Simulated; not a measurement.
# Run report: RuAs, single-point calculation

System: RuAs (8 atoms in the cell).
Method: DFT r2SCAN, scalar-relativistic, plane waves, PAW, no spin polarisation.

The structure derives from a Materials Project entry. Figures and captions count atoms from 1; the log counts them from 0 in places.

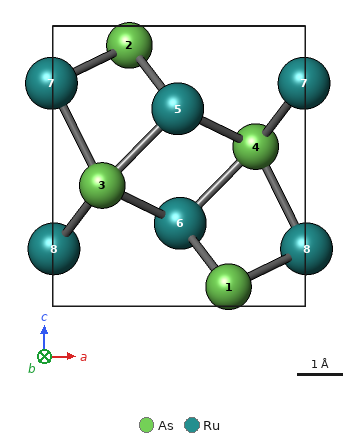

**Figure 1.** The input geometry (ball-and-stick view of the cell of the calculation, along the b axis; atoms are numbered from 1 in the order of the input). Near neighbours in the crystal (not all of them lie inside the picture): As has 6 Ru at 2.44 to 2.59 Å; Ru has 6 As at 2.44 to 2.59 Å.

**Input file**
```yaml
crystal:
  lattice:
    - [5.7363241937, 0.0, 0.0]
    - [0.0, 3.3372161922, 0.0]
    - [0.0, 0.0, 6.3624310603]
  atoms:
    - { symbol: As, position: [0.6962462719, 0.25, 0.0693825623] }
    - { symbol: As, position: [0.3037537281, 0.75, 0.9306174377] }
    - { symbol: As, position: [0.1962462719, 0.25, 0.4306174377] }
    - { symbol: As, position: [0.8037537281, 0.75, 0.5693825623] }
    - { symbol: Ru, position: [0.4950432922, 0.25, 0.7044565725] }
    - { symbol: Ru, position: [0.5049567078, 0.75, 0.2955434275] }
    - { symbol: Ru, position: [0.9950432922, 0.25, 0.7955434275] }
    - { symbol: Ru, position: [0.0049567078, 0.75, 0.2044565725] }
basis:
  ecutwfc: 500
  ecutrho_ratio: 4
kpoints:
  mp_grid: { grid: [6, 10, 6] }
hamiltonian:
  xc: r2scan
scf:
  occupations: { method: gaussian, width: 0.05 }
output:
  forces: true
  stress: true
  eigenvalues: true
```

Run as:
```bash
dft run input.yaml --threads 8 --pin off --max-ram 22528MiB --backend cpu --events-out ev --progress --plain --runs-dir out
```

**What the program printed**
```
Engine: dft, aarch64-unknown-linux-gnu
Pseudopotentials: kind: paw
Pseudopotential: As, paw, valence charge 15, recommended cutoff 500 eV (meta_gga), As.paw
Pseudopotential: Ru, paw, valence charge 16, recommended cutoff 500 eV (meta_gga), Ru.paw
Functional definition: r2SCAN
  parameter k0 = 0.174
  parameter k1 = 0.065
  parameter a1 = 4.9479
  exchange = r2scan_x(k0 = k0, k1 = k1, a1 = a1)
  correlation = r2scan_c
Crystal: 8 atoms, lattice volume = 121.798 Å³
Basis set: ecut = 500 eV, 3071 PW (Γ), exchange–correlation on 180×100×192 points (64 copies of the dense FFT grid, shifted against one another)
Bands: 75, of which v1, the nominal top of the filled ones, is band 62 counted from 1 (61 counted from 0)
Symmetry: 8 space group operations
Space group: Pnma (ITA 62), of the structure as read, at distance tolerance 5.0e-5 Å
k-points: 96 of 360
Non-local potential: As, projectors of the file, l = 0: 2, l = 1: 2, l = 2: 3, l = 3: 1
Non-local potential: Ru, projectors of the file, l = 0: 3, l = 1: 2, l = 2: 2, l = 3: 1
PAW form: soft (Blöchl's): semilocal exchange-correlation on the pseudo side does not see the compensation charge
PAW frozen core: As, regenerated for the run's functional (the file was generated under x = pbe(κ = 0.804, μ = 0.2195149727645171), c = pbe(β = 0.06672455060314922))
PAW frozen core: Ru, regenerated for the run's functional (the file was generated under x = pbe(κ = 0.804, μ = 0.2195149727645171), c = pbe(β = 0.06672455060314922))
PAW one-centre angular grid: As, 590 points (default); XC on 160 Gauss nodes
PAW one-centre angular grid: Ru, 590 points (default); XC on 160 Gauss nodes
Initial density: superposition of atomic densities (neutral atoms: chi_scale 0, normalization atom), corrected by the library's trained network
Initial wavefunctions: pseudopotential atomic-orbital guess
Functional: x = r2scan, c = r2scan; τ floored in thin density (d = 2e-4 eV/Å³)
SCF iter   1: F=—  HF=-43023.385137 eV  |F-HF|=—  |Δ(HF+E_count)|=         —  Δρ=1.06e-2  dr2=4.98e-2  dr2_τ=7.78e-2  ethr=1.77e-3  ⟨swp⟩=5.9  Hψ=24429  notcnv=0  defer=60
preconditioner: auto → Kerker (q_TF=auto, 2.736 Å⁻¹)  [metal: Δε(μ)=0.001 eV  Ē_g=8.389 eV  σ=0.050 eV  W_gap=0.01  n_scr=42 (ndim 8)  ℏωp=24.3 eV  f_vac=0.000  D(μ)=7.00/eV (n_scr^D=72)]
SCF iter   2: F=—  HF=-43023.481268 eV  |F-HF|=—  |Δ(HF+E_count)|=   9.61e-2  Δρ=6.40e-3  dr2=2.07e-2  dr2_τ=6.08e-4  ethr=4.01e-5  ⟨swp⟩=2.0  Hψ=13498  notcnv=0  defer=518
SCF iter   3: F=—  HF=-43023.484229 eV  |F-HF|=—  |Δ(HF+E_count)|=   2.96e-3  Δρ=1.69e-3  dr2=2.22e-3  dr2_τ=1.95e-4  ethr=1.67e-5  ⟨swp⟩=2.0  Hψ=9280  notcnv=0  defer=518
SCF iter   4: F=—  HF=-43023.484712 eV  |F-HF|=—  |Δ(HF+E_count)|=   4.83e-4  Δρ=5.62e-4  dr2=4.45e-4  dr2_τ=4.68e-5  ethr=1.79e-6  ⟨swp⟩=2.0  Hψ=12509  notcnv=0  defer=518
SCF iter   5: F=—  HF=-43023.484787 eV  |F-HF|=—  |Δ(HF+E_count)|=   7.52e-5  Δρ=2.34e-4  dr2=7.82e-5  dr2_τ=3.56e-6  ethr=3.59e-7  ⟨swp⟩=2.0  Hψ=9535  notcnv=0  defer=518
SCF iter   6: F=—  HF=-43023.484818 eV  |F-HF|=—  |Δ(HF+E_count)|=   3.05e-5  Δρ=5.96e-5  dr2=4.48e-6  dr2_τ=1.01e-7  ethr=6.31e-8  ⟨swp⟩=2.0  Hψ=10235  notcnv=0  defer=518
SCF iter   7: F=—  HF=-43023.484819 eV  |F-HF|=—  |Δ(HF+E_count)|=   1.42e-6  Δρ=1.40e-5  dr2=1.48e-7  dr2_τ=1.16e-8  ethr=3.61e-9  ⟨swp⟩=2.0  Hψ=9449  notcnv=0  defer=518
SCF iter   8: F=-43023.484819 eV  HF=-43023.484819 eV  |F-HF|=5.14e-9  |Δ(HF+E_count)|=   9.26e-8  Δρ=3.61e-6  dr2=1.28e-8  dr2_τ=1.23e-9  ethr=8.06e-11  ⟨swp⟩=9.3  Hψ=31253  notcnv=0
SCF 1 converged in 8 iterations: F = -43023.484819 eV  dr2 = 1.28e-8
  greatest PAW one-centre occupation: 0.999 electrons in one spin orbital (limit 2), on the As atom at site 1 (counted from 0), in its partial waves of l = 2
SCF converged after 8 iterations
Free energy (F): -43023.484819 eV
Harris-Foulkes:  -43023.484819 eV  (|F-HF|=5.14e-9)
Internal energy: -43023.476240 eV  (E = F + TS)
E sigma→0 (E₀):  -43023.480530 eV
Entropy (-TS):   -0.008579 eV (-1.072 meV/atom)
Fermi energy:    18.290924 eV
--- Per-component energies (eV) ---
  E_band       = -1109.955571
  E_kinetic    = 2486.709996
  E_local      = -11098.909807  (includes V_loc(G=0)·N_el)
  E_nonlocal   = -1291.092360
  E_hartree    = 5081.950240
  E_xc         = -1036.745799
  E_vxc        = -1409.782907  (∫ρ·V_xc dr)
  E_paw        = -21319.648256  (= ΣΔE_a)
  E_vpaw       = -53.888875  (= ΣTr[D̂ρ^β])
  E_aug_tail   = 0.000332  (compensation charges beyond the density's cutoff)
  E_vtau       = 93.112404  (kinetic-family band-sum trace: ∫τ·v_τ [+ j·A + Jᵃ·Aᵃ] dr)
  E_ewald      = -15838.667133
  E_core_change = -7.073453  (= ΣΔE_core)
  E_smearing   = -0.008579  (= −TS)
  E_closure    = 0.000000  (closes the sum)
  Σ components = -43023.484819   (vs F -43023.484819, Δ=0.00e0)
--- Forces (eV/Å), atoms counted from 1 ---
  atom   1  As     0.01066558     0.00000000     0.01875877
  atom   2  As    -0.01066558     0.00000000    -0.01875877
  atom   3  As     0.01066558     0.00000000    -0.01875877
  atom   4  As    -0.01066558     0.00000000     0.01875877
  atom   5  Ru     0.03356044     0.00000000     0.06548319
  atom   6  Ru    -0.03356044     0.00000000    -0.06548319
  atom   7  Ru     0.03356044     0.00000000    -0.06548319
  atom   8  Ru    -0.03356044     0.00000000     0.06548319
  max |Σ_I F_I| component: 6.94e-18 eV/Å
--- Stress (GPa, compression-positive) ---
       -1.428810      -0.000000       0.000000
       -0.000000       0.089984       0.000000
        0.000000       0.000000      -0.347921
  P = ⅓ Tr σ = -0.5622 GPa (-5.622 kbar)
--- Band table (eV; the first three rows and the last of 96) ---
  k-point 0: bands = ["-56.3417", "-56.3304", "-56.3183", "-56.3075", "-25.8419", "-25.8223", "-25.6504", "-25.6324", "-25.5967", "-25.5764", "-25.5709", "-25.5641", "-25.5522", "-25.5376", "-25.5347", "-25.5174", "-18.7912", "-18.7895", "-18.7807", "-18.7784", "-18.7746", "-18.7735", "-18.7620", "-18.7614", "-18.7289", "-18.7199", "-18.7197", "-18.7194", "-18.7182", "-18.7178", "-18.7175", "-18.7164", "-18.7115", "-18.7079", "-18.7023", "-18.7009", "3.4626", "5.3932", "6.2037", "6.8397", "10.9465", "11.1057", "13.0039", "13.1108", "13.6851", "13.6979", "13.7531", "13.9569", "14.2919", "14.8551", "15.5667", "15.7475", "15.9900", "16.0144", "16.2457", "16.3113", "16.7554", "17.1508", "17.2475", "17.3819", "17.5716", "17.7735", "17.9469", "19.1235", "19.6427", "20.6903", "20.9075", "20.9866", "20.9943", "22.7526", "23.5214", "24.2461", "24.4025", "24.9900", "25.1358"]
  k-point 1: bands = ["-56.3412", "-56.3317", "-56.3171", "-56.3080", "-25.8407", "-25.8236", "-25.6482", "-25.6324", "-25.5957", "-25.5758", "-25.5754", "-25.5589", "-25.5550", "-25.5364", "-25.5359", "-25.5192", "-18.7911", "-18.7896", "-18.7805", "-18.7785", "-18.7745", "-18.7735", "-18.7620", "-18.7615", "-18.7284", "-18.7208", "-18.7195", "-18.7194", "-18.7185", "-18.7177", "-18.7172", "-18.7164", "-18.7113", "-18.7083", "-18.7021", "-18.7009", "3.5563", "5.1808", "6.2972", "6.8100", "10.7540", "11.6813", "12.6724", "13.1137", "13.5884", "13.7442", "13.9027", "13.9846", "14.3657", "14.8015", "15.4152", "15.6453", "15.8919", "16.0740", "16.1881", "16.5523", "16.6792", "16.7919", "17.0162", "17.3112", "17.7217", "17.7394", "18.4144", "19.1171", "19.8105", "20.5321", "20.8619", "20.9771", "21.3081", "22.8038", "23.1214", "24.2545", "24.6068", "25.2257", "25.5561"]
  k-point 2: bands = ["-56.3396", "-56.3344", "-56.3145", "-56.3095", "-25.8371", "-25.8273", "-25.6428", "-25.6333", "-25.5929", "-25.5825", "-25.5723", "-25.5611", "-25.5516", "-25.5395", "-25.5334", "-25.5237", "-18.7907", "-18.7899", "-18.7801", "-18.7789", "-18.7742", "-18.7736", "-18.7619", "-18.7617", "-18.7270", "-18.7228", "-18.7193", "-18.7190", "-18.7189", "-18.7179", "-18.7169", "-18.7165", "-18.7108", "-18.7091", "-18.7017", "-18.7010", "3.8269", "4.7290", "6.4560", "6.7266", "10.8876", "12.0052", "12.5908", "13.1216", "13.4116", "13.8901", "14.0362", "14.1678", "14.4355", "14.6827", "14.8971", "15.6813", "15.7212", "15.8323", "16.1149", "16.4605", "16.6775", "16.7961", "16.8454", "17.3508", "17.4425", "17.6633", "19.3410", "19.3452", "20.0441", "20.2168", "20.6792", "20.7715", "22.0486", "22.7692", "22.9873", "23.8641", "25.2260", "25.7502", "25.9574"]
  k-point 95: bands = ["-56.3207", "-56.3207", "-56.3207", "-56.3207", "-25.7043", "-25.7043", "-25.7043", "-25.7043", "-25.6499", "-25.6499", "-25.6499", "-25.6499", "-25.5521", "-25.5521", "-25.5521", "-25.5521", "-18.7834", "-18.7834", "-18.7834", "-18.7834", "-18.7644", "-18.7644", "-18.7644", "-18.7644", "-18.7219", "-18.7219", "-18.7219", "-18.7219", "-18.7174", "-18.7174", "-18.7174", "-18.7174", "-18.7005", "-18.7005", "-18.7005", "-18.7005", "6.3130", "6.3130", "6.3130", "6.3130", "11.4582", "11.4582", "11.4582", "11.4582", "13.7255", "13.7255", "13.7255", "13.7255", "14.2684", "14.2684", "14.2684", "14.2684", "16.0356", "16.0356", "16.0356", "16.0356", "17.3711", "17.3711", "17.3711", "17.3711", "18.2886", "18.2886", "18.2886", "18.2886", "20.9016", "20.9016", "20.9016", "20.9016", "21.9305", "21.9305", "21.9305", "21.9305", "24.1057", "24.1057", "24.1057"]
```

**Key numbers**

```tsv
quantity	value
outcome	converged
space group (tolerance 0.01 Å)	Pnma (62)
electrons treated	124
free energy	−43023.4848 eV
Fermi energy	18.291 eV
gap on the k-point mesh	none (metallic)
pressure	−0.56 GPa
largest force (length of the vector)	0.074 eV/Å
hardware	8 threads of Arm Neoverse V1, 24 GiB of memory available, shared host
wall time	17 s (CPU time 2.1 min)
peak memory	1.5 GiB
```
